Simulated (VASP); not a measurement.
# Electron bands of SnTe

SnTe in the cubic space group Fm3̄m; a = 6.238 Å. These bands were calculated in VASP with the LDA functional (a plane-wave cutoff of 350 eV and 6 × 6 × 6 k-points). Dots are the computed points. Zero is the top of the valence band.

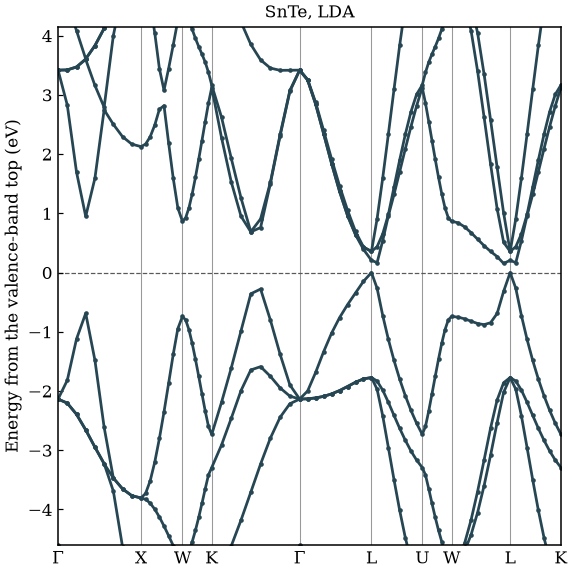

## Questions

1. Where on the path is the highest filled state?
2. Where does the lowest empty state lie?
3. Is the gap on this path direct, and how large is it?

## Answers

1. At L.
2. Between L and W (about 11 % of the way from L). Another minimum, between L and U (about 11 % of the way from L), lies only 13 meV higher.
3. Indirect, 0.15 eV; the smallest vertical gap is 0.21 eV.

The run leaves out spin–orbit coupling, which for Te and Sn splits and shifts bands noticeably.

Cost of the run (VASP, SCF and bands, LDA, SnTe, 2 atoms, k-mesh 6×6×6, cutoff 350 eV): 7.2 s of wall time on 4 MPI ranks of Intel Xeon 6975P-C (Granite Rapids), shared host.
